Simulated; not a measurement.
# Vibrational modes of KMgF₃

KMgF₃, cubic, space group Pm3̄m (No. 221); a = 4.054 Å. Drawn are two of the zone-centre modes. The arrows give direction and relative size of each atom's displacement. Modes computed with PBE by linear response (a plane-wave cutoff of 420 eV and 6 × 6 × 6 k-points), at the computed lattice constants.

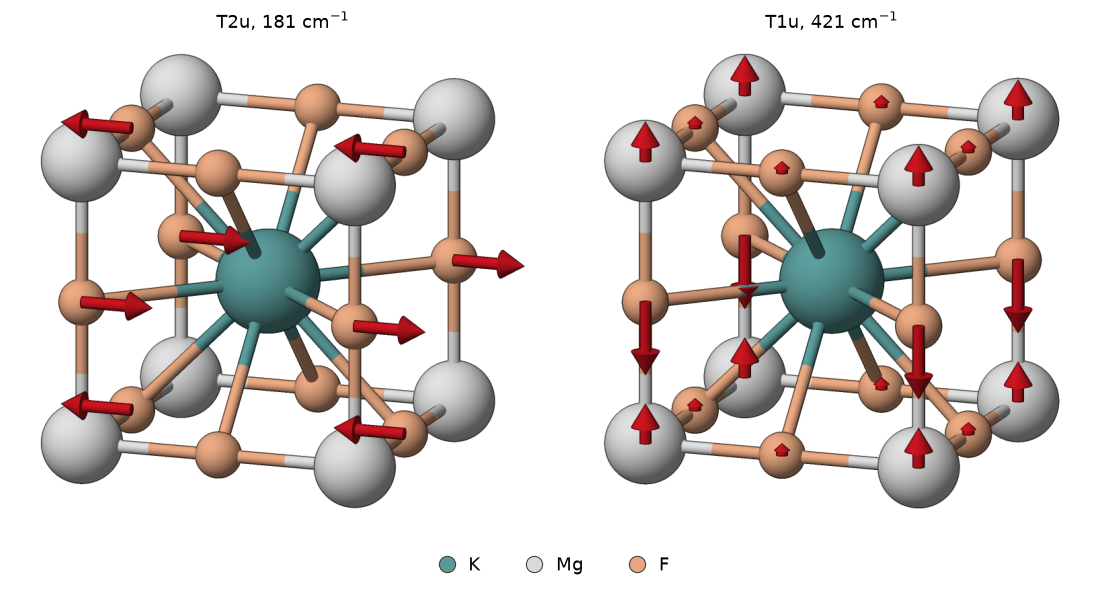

The T2u mode at 181 cm⁻¹ is threefold, so the motion can also point elsewhere; in it the K atom and the Mg atom stay at rest and the F atoms move. It absorbs no infrared light. The T1u mode at 421 cm⁻¹ is threefold, so the motion can also point elsewhere; in it the K atom stays at rest and the Mg atom and the F atoms move. The electric field that a polar vibration sets up near the zone centre splits off a longitudinal mode at a higher frequency, which isn't drawn here.

Measured cost: 14 s on 4 threads of Intel Xeon Platinum 8375C at 2.90GHz (Ice Lake), shared host (DFPT phonons, PBE, KMgF3, 5 atoms, k-mesh 6×6×6, cutoff 420 eV).
